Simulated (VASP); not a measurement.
# Electronic density of states of InP

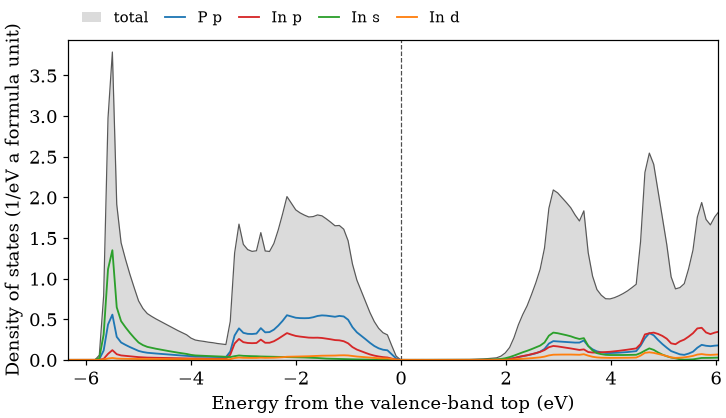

InP, cubic, space group F4̄3m (No. 216), a = 5.904 Å. Calculated in VASP with the r²SCAN functional (8 × 8 × 8 k-points). The cell was relaxed with r²SCAN. Zero is the top of the valence band.

Between 0 and 1.04 eV the mesh has no states: that is the gap. The filled states reach without a break from zero down to about −5.7 eV and hold 6 electrons a formula unit. The run's other 12 electrons a formula unit lie deeper. Gaps from r²SCAN tend to be too small. Just above the gap the states are so sparse that the curve seems empty up to about 1.8 eV. The curves by orbital count only what lies inside spheres round the atoms. No spin–orbit coupling is included, which for In changes the states noticeably.

Cost of the run (VASP, SCF and DOS, r2SCAN, InP, 2 atoms, k-mesh 8×8×8, cutoff 400 eV): 70 s of wall time on 2 MPI ranks of AMD EPYC 7R43 (Zen 3), shared host.
